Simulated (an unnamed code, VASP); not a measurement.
## Cross-check of GaP between VASP and the unnamed code

One calculation is typed for both programs; each brings its own data sets and cutoff. How far apart do they land? The cell comes out of the VASP series on this material, whose earlier steps may have relaxed, scaled or displaced it; both programs get it as it stands.

Method: plane waves, with VASP 6.6.1 beside it; relaxation of cell and atoms at PBEsol with D3(BJ), in the unnamed code.

### 1. Starting point

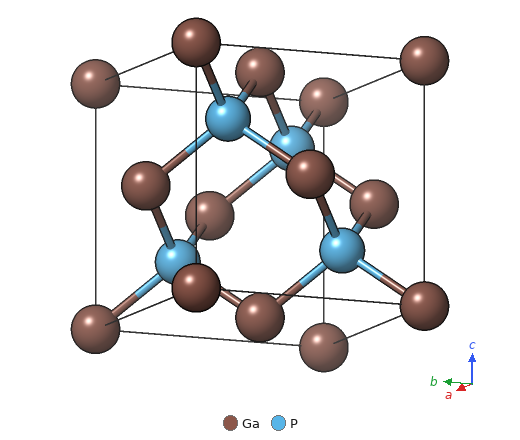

The starting structure, seen from a free direction (gallium brown, phosphorus blue). This picture shows the conventional cell, with its axes. Bonds to atoms that aren't drawn are left out. Some periodic images of atoms are drawn too.

### 2. The unnamed code: relaxation of cell and atoms, PBEsol with D3(BJ)

The unnamed code runs on its default PAW (the set named soft_2) files.

The relaxed volume is the usual yardstick between codes: its relative difference is about their pressure difference at one cell divided by the bulk modulus.

input.yaml reads:

```yaml
crystal:
  lattice:
    - [0.0, 2.6940938672, 2.6940938672]
    - [2.6940938672, 0.0, 2.6940938672]
    - [2.6940938672, 2.6940938672, 0.0]
  atoms:
    - { symbol: Ga, position: [0.0, 0.0, 0.0] }
    - { symbol: P, position: [0.75, 0.75, 0.75] }
hamiltonian:
  xc: pbesol
  pseudopotentials: { kind: paw }
  dispersion: d3bj
kpoints:
  mp_grid: { grid: [8, 8, 8] }
scf:
  occupations: { method: gaussian, width: 0.03 }
relax:
  f_tol: 0.01
  max_steps: 60
  cell: { stress_tol: 0.05 }
output:
  forces: true
  stress: true
```

Run with:

```
$ dft run input.yaml --threads 4 --pin off --max-ram 9216MiB --backend cpu --events-out ev --progress --plain --runs-dir out
```

Numbers of over 12 decimals in the logs are rounded to 6 here.

Output:

```text
Engine: dft, aarch64-unknown-linux-gnu
Pseudopotentials: kind: paw
Pseudopotential: Ga, paw, valence charge 13, recommended cutoff 420 eV (normal), Ga.paw
Pseudopotential: P, paw, valence charge 5, recommended cutoff 420 eV (normal), P.paw
Functional definition: PBEsol
  exchange = pbesol_x
  correlation = pbesol_c
Crystal: 2 atoms, lattice volume = 39.108 Å³
Basis set: ecut = 420 eV, 749 PW (Γ), exchange–correlation on 54×54×54 points (8 copies of the dense FFT grid, shifted against one another)
Bands: 13, of which v1, the nominal top of the filled ones, is band 9 counted from 1 (8 counted from 0)
Symmetry: 24 space group operations
Space group: F-43m (ITA 216), of the structure as read, at distance tolerance 3.4e-5 Å
k-points: 29 of 512 (time reversal used)
Non-local potential: Ga, projectors of the file, l = 0: 2, l = 1: 2, l = 2: 3, l = 3: 1
Non-local potential: P, projectors of the file, l = 0: 2, l = 1: 2, l = 2: 2
PAW form: soft (Blöchl's): semilocal exchange-correlation on the pseudo side does not see the compensation charge
PAW frozen core: Ga, regenerated for the run's functional, and the local potential with it (the file was generated under x = pbe(κ = 0.804, μ = 0.219515), c = pbe(β = 0.066725))
PAW frozen core: P, regenerated for the run's functional, and the local potential with it (the file was generated under x = pbe(κ = 0.804, μ = 0.219515), c = pbe(β = 0.066725))
PAW one-centre angular grid: Ga, 590 points (default); XC on 64 Gauss nodes
PAW one-centre angular grid: P, 110 points (default); XC on 64 Gauss nodes
Initial density: superposition of atomic densities (neutral atoms: chi_scale 0, normalization atom), corrected by the library's trained network
Initial wavefunctions: pseudopotential atomic-orbital guess
Functional: x = pbesol(κ = 0.804, μ = 0.123457), c = pbesol(β = 0.046)
SCF iter   1: F=—  HF=-4484.633698 eV  |F-HF|=—  |Δ(HF+E_count)|=         —  Δρ=4.48e-3  dr2=1.24e-2  ethr=1.77e-3  ⟨swp⟩=6.3  Hψ=2537  notcnv=0
preconditioner: auto → none  [insulator: Δε(μ)=1.379 eV  Ē_g=15.586 eV  σ=0.030 eV  W_gap=1.00  n_scr=14 (ndim 8)  ℏωp=25.2 eV  f_vac=0.009  D(μ)=0.00/eV (n_scr^D=0)  ε∞_Penn≈3.6]
SCF iter   2: F=—  HF=-4484.628822 eV  |F-HF|=—  |Δ(HF+E_count)|=   4.88e-3  Δρ=1.80e-3  dr2=9.22e-4  ethr=6.87e-5  ⟨swp⟩=3.2  Hψ=889  notcnv=0
SCF iter   3: F=—  HF=-4484.628645 eV  |F-HF|=—  |Δ(HF+E_count)|=   1.77e-4  Δρ=4.96e-4  dr2=1.02e-4  ethr=5.12e-6  ⟨swp⟩=2.0  Hψ=738  notcnv=0
SCF iter   4: F=—  HF=-4484.628615 eV  |F-HF|=—  |Δ(HF+E_count)|=   3.00e-5  Δρ=2.57e-4  dr2=1.62e-5  ethr=5.67e-7  ⟨swp⟩=2.0  Hψ=636  notcnv=0
SCF iter   5: F=—  HF=-4484.628623 eV  |F-HF|=—  |Δ(HF+E_count)|=   8.64e-6  Δρ=3.80e-5  dr2=2.86e-7  ethr=9.03e-8  ⟨swp⟩=2.0  Hψ=468  notcnv=0
SCF iter   6: F=-4484.628624 eV  HF=-4484.628624 eV  |F-HF|=1.36e-8  |Δ(HF+E_count)|=   2.88e-7  Δρ=8.27e-6  dr2=1.32e-8  ethr=5.56e-10  ⟨swp⟩=5.0  Hψ=1346  notcnv=0
SCF 1 converged in 6 iterations: F = -4484.628624 eV  dr2 = 1.32e-8
  greatest PAW one-centre occupation: 0.994 electrons in one spin orbital (limit 2), on the Ga atom at site 0 (counted from 0), in its partial waves of l = 2
relax step   1: F+E_penalty+E_count = -4484.62862362 eV  Δ(F+E_penalty+E_count) = +0.000e0 eV  max|allowed force component| = 2.405e-16 eV/Å  Δτ_max = 0.0000 Å  P = +0.157 GPa  Ω = 39.108 Å³  (6 SCF iters, dr2 threshold 1.00e-7 eV, accepted)
[...]
relax step   2: F+E_penalty+E_count = -4484.62864045 eV  Δ(F+E_penalty+E_count) = -1.682e-5 eV  max|allowed force component| = 5.204e-17 eV/Å  Δτ_max = 0.0000 Å  P = +0.049 GPa  Ω = 39.154 Å³  energy of the carried Pulay correction = -1.279e-5 eV  (3 SCF iters, dr2 threshold 6.13e-8 eV, accepted)
[...]
relax step   3: F+E_penalty+E_count = -4484.62865299 eV  Δ(F+E_penalty+E_count) = -1.254e-5 eV  max|allowed force component| = 9.714e-17 eV/Å  Δτ_max = 0.0000 Å  P = +0.049 GPa  Ω = 39.154 Å³  stress off target by 4.91e-2 GPa  SCF on the basis re-selected at this cell (its energy is not comparable with the rows above)  (4 SCF iters)
basis re-selected at this cell: Δ(F+E_penalty+E_count) = -1.254e-5 eV, ΔP = +0.000 GPa vs the last step (what re-selecting the basis moved, of the pressure what is left beyond the Pulay correction that the steps carried, after the strain that the cell walked since its last selection, with what the two solves' SCF thresholds leave and, on support functions, any second-order correction that the steps lacked; it is no m [...]
SCF converged after 4 iterations
Free energy (F): -4484.628653 eV
Harris-Foulkes:  -4484.628653 eV  (|F-HF|=3.64e-12)
Internal energy: -4484.628653 eV  (E = F + TS)
E sigma→0 (E₀):  -4484.628653 eV
Fermi energy:    8.145164 eV
--- Per-component energies (eV) ---
  E_band       = -54.113415
  E_kinetic    = 187.167852
  E_local      = -2179.319468  (includes V_loc(G=0)·N_el)
  E_nonlocal   = 460.099360
  E_hartree    = 1008.057800
  E_xc         = -130.223706
  E_vxc        = -119.722796  (∫ρ·V_xc dr)
  E_paw        = -2503.435579  (= ΣΔE_a)
  E_vpaw       = -418.454022  (= ΣTr[D̂ρ^β])
  E_aug_tail   = -0.000122  (compensation charges beyond the density's cutoff)
  E_ewald      = -1327.302214
  E_disp       = -0.581650  (pairwise vdW)
  E_core_change = 0.909074  (= ΣΔE_core)
  E_smearing   = -0.000000  (= −TS)
  E_closure    = 0.000000  (closes the sum)
  Σ components = -4484.628653   (vs F -4484.628653, Δ=0.00e0)
--- Forces (eV/Å), atoms counted from 1 ---
  atom   1  Ga    -0.00000000     0.00000000     0.00000000
  atom   2  P      0.00000000    -0.00000000    -0.00000000
  max |Σ_I F_I| component: 6.48e-17 eV/Å
--- Stress (GPa, compression-positive) ---
        0.049086      -0.000000       0.000000
        0.000000       0.049086       0.000000
       -0.000000       0.000000       0.049086
  P = ⅓ Tr σ = 0.0491 GPa (0.491 kbar)
--- Relaxed structure (2 steps of the walk, 2 accepted, 1 SCFs on fresh bases) ---
  F+E_penalty+E_count = -4484.62865299 eV   max|allowed force component| = 9.714e-17 eV/Å   (the final SCF, on the basis selected at the relaxed cell)
  cell:  # Å, volume = 39.1545 Å³
    - [0, 2.695155, 2.695155]
    - [2.695155, 0, 2.695155]
    - [2.695155, 2.695155, 0]
  atoms:
    - { symbol: Ga, position: [0, 0, 0] }
    - { symbol: P, position: [0.75, 0.75, 0.75] }
```

Elapsed: 1.3 s, on 4 threads of Arm Neoverse V2, shared host; peak memory 0.32 GiB.

### 3. VASP: relaxation of cell and atoms, PBEsol with D3(BJ)

The same cell, functional, mesh and smearing now go to VASP, with its own data sets and cutoff.

Lines of VASP's logs that name or quote its potential files are left out.

INCAR reads:

```
SYSTEM = GaP
PREC = Accurate
ENCUT = 450
EDIFF = 1E-07
NELM = 100
ISMEAR = 0
SIGMA = 0.03
LREAL = .FALSE.
ALGO = Normal
GGA = PS
IVDW = 12
LORBIT = 11
LWAVE = .FALSE.
LCHARG = .FALSE.
KPAR = 2
IBRION = 2
NSW = 50
ISIF = 3
EDIFFG = -0.002
```

POSCAR reads:

```
GaP
1.0
    0.0000000000      2.6940938672      2.6940938672
    2.6940938672      0.0000000000      2.6940938672
    2.6940938672      2.6940938672      0.0000000000
Ga P
1 1
Direct
    0.0000000000      0.0000000000      0.0000000000
    0.7500000000      0.7500000000      0.7500000000
```

KPOINTS reads:

```
Automatic mesh
0
Gamma
8 8 8
0 0 0
```

The projector-augmented-wave data sets are Ga_d and P (PBE family, release 64).

Run with:

```
$ mpirun -np 2 vasp_std
```

Output:

```text
[banner, memory and clock lines left out]
running    2 mpi-ranks, on    1 nodes
 distrk:  each k-point on    1 cores,    2 groups
 distr:  one band on    1 cores,    1 groups

 POSCAR found type information on POSCAR GaP
 POSCAR found :  2 types and       2 ions
|                                                                             |
|               ----> ADVICE to this user running VASP <----                  |
|                                                                             |
|     You enforced a specific xc type in the INCAR file but a different       |
|     [... a line on the potential file left out ...]
|     I HOPE YOU KNOW WHAT YOU ARE DOING!                                     |
|                                                                             |

 LDA part: xc-table for (Slater+PW92), standard interpolation
 POSCAR, INCAR and KPOINTS ok, starting setup
 FFT: planning ... GRIDC
 FFT: planning ... GRID_SOFT
 FFT: planning ... GRID
 WAVECAR not read
 entering main loop
       N       E                     dE             d eps       ncg     rms          rms(c)
DAV:   1     0.743373226484E+02    0.74337E+02   -0.87373E+03   762   0.183E+03
DAV:   2    -0.467765997715E+01   -0.79015E+02   -0.76218E+02   829   0.307E+02
DAV:   3    -0.101201176310E+02   -0.54425E+01   -0.54108E+01   949   0.712E+01
DAV:   4    -0.102097943829E+02   -0.89677E-01   -0.89627E-01   915   0.101E+01
DAV:   5    -0.102116574097E+02   -0.18630E-02   -0.18630E-02   942   0.122E+00    0.429E+00
DAV:   6    -0.995760733544E+01    0.25405E+00   -0.44310E-01  1165   0.145E+01    0.273E+00
DAV:   7    -0.991597497425E+01    0.41632E-01   -0.10685E-01  1032   0.287E+00    0.103E+00
DAV:   8    -0.991304071530E+01    0.29343E-02   -0.13579E-02   894   0.170E+00    0.173E-01
DAV:   9    -0.991316900026E+01   -0.12828E-03   -0.11793E-03  1048   0.614E-01    0.660E-02
DAV:  10    -0.991318567249E+01   -0.16672E-04   -0.73952E-05   900   0.842E-02    0.261E-02
DAV:  11    -0.991321088547E+01   -0.25213E-04   -0.27038E-05   864   0.628E-02    0.415E-03
DAV:  12    -0.991321080841E+01    0.77058E-07   -0.17269E-06   992   0.195E-02    0.426E-03
DAV:  13    -0.991321093157E+01   -0.12316E-06   -0.28425E-07   843   0.466E-03    0.117E-03
DAV:  14    -0.991321089458E+01    0.36994E-07   -0.16636E-08   487   0.172E-03
   1 F= -.10495382E+02 E0= -.10495382E+02  d E =-.104954E+02
 curvature:   0.00 expect dE= 0.000E+00 dE for cont linesearch  0.000E+00
 trial: gam= 0.00000 g(F)=  0.293E-46 g(S)=  0.193E-05 ort = 0.000E+00 (trialstep = 0.100E+01)
 search vector abs. value=  0.193E-05
 bond charge predicted
       N       E                     dE             d eps       ncg     rms          rms(c)
DAV:   1    -0.991301719434E+01    0.19374E-03   -0.28146E-04  1009   0.366E-01    0.274E-02
DAV:   2    -0.991300030959E+01    0.16885E-04   -0.30645E-05   949   0.144E-01    0.123E-02
DAV:   3    -0.991299631073E+01    0.39989E-05   -0.48576E-06  1004   0.495E-02    0.294E-03
DAV:   4    -0.991299603852E+01    0.27221E-06   -0.48843E-07   796   0.108E-02    0.116E-03
DAV:   5    -0.991299604945E+01   -0.10929E-07   -0.29950E-08   392   0.273E-03
   2 F= -.10495383E+02 E0= -.10495383E+02  d E =-.662083E-06
 trial-energy change:   -0.000001  1 .order    0.000000   -0.000002    0.000002
 step:   0.7051(harm=  0.4490)  dis= 0.00000  next Energy=   -10.495383 (dE=-0.988E-06)
 bond charge predicted
       N       E                     dE             d eps       ncg     rms          rms(c)
DAV:   1    -0.991306170676E+01   -0.65668E-04   -0.24272E-05  1009   0.107E-01    0.814E-03
DAV:   2    -0.991306025666E+01    0.14501E-05   -0.26892E-06   954   0.427E-02    0.365E-03
DAV:   3    -0.991305984795E+01    0.40871E-06   -0.41124E-07   749   0.147E-02    0.850E-04
DAV:   4    -0.991305977983E+01    0.68125E-07   -0.52165E-08   452   0.342E-03
   3 F= -.10495383E+02 E0= -.10495383E+02  d E =-.826882E-06
 curvature:  -0.18 expect dE=-0.104E-06 dE for cont linesearch -0.104E-06
 trial: gam=-0.24704 g(F)=  0.194E-47 g(S)=  0.592E-06 ort = 0.107E-05 (trialstep = 0.941E+00)
 search vector abs. value=  0.182E-06
 reached required accuracy - stopping structural energy minimisation
```

From OUTCAR (step 3):

```text
ion  position               nearest neighbor table
   1  0.000  0.000  0.000-   2 2.33   2 2.33   2 2.33   2 2.33
   2  0.750  0.750  0.750-   1 2.33   1 2.33   1 2.33   1 2.33

  LATTYP: Found a face centered cubic cell.
 ALAT       =     5.3881877344

 Subroutine GETGRP returns: Found 24 space group operations
 (whereof 24 operations were pure point group operations)

The static configuration has the point symmetry T_d .

 Found     29 irreducible k-points:

   k-points           NKPTS =     29   k-points in BZ     NKDIM =     29   number of bands    NBANDS=     13

   dimension x,y,z NGX =    28 NGY =   28 NGZ =   28
   dimension x,y,z NGXF=    56 NGYF=   56 NGZF=   56

   ENCUT  =  450.0 eV  33.07 Ry    5.75 a.u.   6.59  6.59  6.59*2*pi/ulx,y,z

   NELECT =      18.0000    total number of electrons

 k-points in reciprocal lattice and weights: Automatic mesh
   0.00000000  0.00000000  0.00000000       0.002
   0.12500000  0.00000000  0.00000000       0.016
   0.25000000  0.00000000  0.00000000       0.016
   0.37500000  0.00000000  0.00000000       0.016
   0.50000000  0.00000000  0.00000000       0.008
   0.12500000  0.12500000  0.00000000       0.012
   0.25000000  0.12500000  0.00000000       0.047
   0.37500000  0.12500000  0.00000000       0.047
   0.50000000  0.12500000  0.00000000       0.047
[...]
-0.37500000  0.50000000  0.12500000       0.023
  -0.25000000  0.50000000  0.25000000       0.012

 Edisp (eV)   -0.58239

 average (electrostatic) potential at core
       1 -64.8787       2 -83.0622

 E-fermi :   5.1277

 k-point     1 :       0.0000    0.0000    0.0000
  band No.  band energies     occupation
    ...
      5      -9.5635      2.00000
      6      -7.8624      2.00000
      7       4.9300      2.00000
      8       4.9300      2.00000
      9       4.9300      2.00000
     10       6.9683      0.00000
     11       8.7461      0.00000
     12       8.7461      0.00000
     13       8.7461      0.00000

 k-point     2 :       0.1250    0.0000    0.0000
  band No.  band energies     occupation
    ...
      5      -9.5635      2.00000
      6      -7.6487      2.00000
      7       3.2691      2.00000
      8       4.6831      2.00000
      9       4.6831      2.00000
     10       7.4998      0.00000
     11       9.1160      0.00000
     12       9.1160      0.00000
     13       9.4116      0.00000

 k-point     3 :       0.2500    0.0000    0.0000
  band No.  band energies     occupation
    ...
      5      -9.5620      2.00000
      6      -7.0432      2.00000
      7       0.9355      2.00000
      8       4.2248      2.00000
      9       4.2248      2.00000
     10       7.1245      0.00000
     11       9.6339      0.00000
     12       9.6339      0.00000
     13      11.3721      0.00000

 Edisp (eV)   -0.58232

  Total      -0.00286    -0.00286    -0.00286     0.00000     0.00000     0.00000
  in kB      -0.11724    -0.11724    -0.11724     0.00000     0.00000     0.00000
  external pressure =       -0.12 kB  Pullay stress =        0.00 kB

  energy-cutoff  :      450.00
  volume of cell :       39.10
      direct lattice vectors                 reciprocal lattice vectors
    -0.000000000  2.693857416  2.693857416    -0.185607448  0.185607448  0.185607448
     2.693857416  0.000000000  2.693857416     0.185607448 -0.185607448  0.185607448
     2.693857416  2.693857416  0.000000000     0.185607448  0.185607448 -0.185607448

 POSITION                                       TOTAL-FORCE (eV/Angst)
 -----------------------------------------------------------------------------------
      0.00000      0.00000      0.00000         0.000000      0.000000      0.000000
      4.04079      4.04079      4.04079        -0.000000     -0.000000     -0.000000
 -----------------------------------------------------------------------------------
    total drift:                               -0.000000     -0.000000     -0.000000

  FREE ENERGIE OF THE ION-ELECTRON SYSTEM (eV)
  ---------------------------------------------------
  free  energy   TOTEN  =       -10.4953831605 eV

  energy  without entropy=      -10.4953831605  energy(sigma->0) =      -10.49538316

 reached required accuracy - stopping structural energy minimisation

 total charge
# of ion       s       p       d       tot
------------------------------------------
    1        0.867   0.893  10.020  11.780
    2        1.016   1.530   0.000   2.546
--------------------------------------------------
tot          1.883   2.423  10.020  14.326

[... 3 further parts left out ...]
```

CONTCAR:

```
GaP
   1.00000000000000
    -0.0000000000000000    2.6938574158368205    2.6938574158368205
     2.6938574158368205    0.0000000000000000    2.6938574158368205
     2.6938574158368205    2.6938574158368205    0.0000000000000000
  Ga              P
     1     1
Direct
     0.0000000000000000    0.0000000000000000    0.0000000000000000
     0.7500000000000000    0.7500000000000000    0.7500000000000000
```

### 4. Differences

Known differences besides the PAW data sets themselves: both relaxations stop at a tolerance, which leaves soft axes loose, and VASP keeps its plane-wave basis; the cutoff is 420 eV in the unnamed code and 450 eV in VASP; the unnamed code makes its cores anew for this functional, VASP keeps those of its PBE data sets; VASP leaves aspherical gradient terms in its spheres out (LASPH is not set), the unnamed code keeps them; the unnamed code adds a Pulay correction to the stress that steers its cell, VASP none. Total energies have different zeros and are not compared.

The two programs side by side:

```csv
quantity,unnamed code,VASP,difference
volume (Å³),39.15,39.10,+0.14 %
"edge a after relaxation, in the typed setting (Å)",3.812,3.810,+0.05 %
```

The walks stopped with 0.05 GPa left in the unnamed code and -0.01 GPa in VASP; each walk ends within a tolerance, so the volume difference is uncertain by about these residues over the bulk modulus, most in soft cells.

### 5. Summary of results

| Property | Result |
| --- | --- |
| difference in volume (relaxation of cell and atoms, PBEsol with D3(BJ)) | 0.14 % |

In words: The difference in volume is 0.14 % (relaxation of cell and atoms, PBEsol with D3(BJ)), within the 1.2 % picked in this series as the mark of a large difference, as far as the stopping tolerances let one tell. Differences of this kind measure data sets and numerical settings, not the functional's error against experiment.

[Lines on the potential files, build, host, timing and source positions are cut from VASP's logs without a mark.]

[Logs are printed without paths, hosts, clocks, repeated set-up lines and the standing remarks that a program may print on its own settings, such as how far it seeks lower states.]

[Hosts, paths, dates, database ids (printed as entryN), source tags and the programs' standing remarks are cut or masked in the printed files.]
